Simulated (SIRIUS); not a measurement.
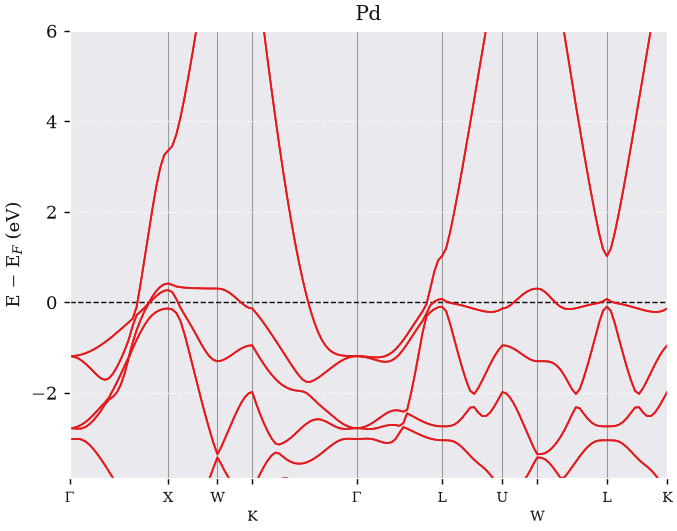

Band structure. Energies are counted from the Fermi level. The path runs straight from each named point to the next.

> What lattice type does the k path imply?

A face-centred cubic lattice: the path Γ–X–W–K–Γ–L–U–W–L–K runs through the special points of its Brillouin zone.

Calculation on fcc Pd, space group Fm-3m (No. 225), 1 atom in the primitive cell; cubic a = 3.893 Å.

Level of theory: PBE, all-electron FP-LAPW, spin-orbit coupling, no magnetisation, 12×12×12 k mesh, Fermi-Dirac smearing of 0.05 eV; code SIRIUS.

> Metal, semiconductor or insulator?

A metal: 6 spinor bands cross the Fermi level along this path (the two partners of a degenerate pair count as two).

> On which lines of the path do bands cross the Fermi level?

Bands cross the Fermi level on every line of the path.

Few first-variational states were used for spin-orbit coupling, so levels can be off by a tenth of an eV or more.

The PBE band structure with spin-orbit coupling behind this took 41 s (wall time) on one thread of Arm Neoverse V2. The host was shared, so the time is rough.
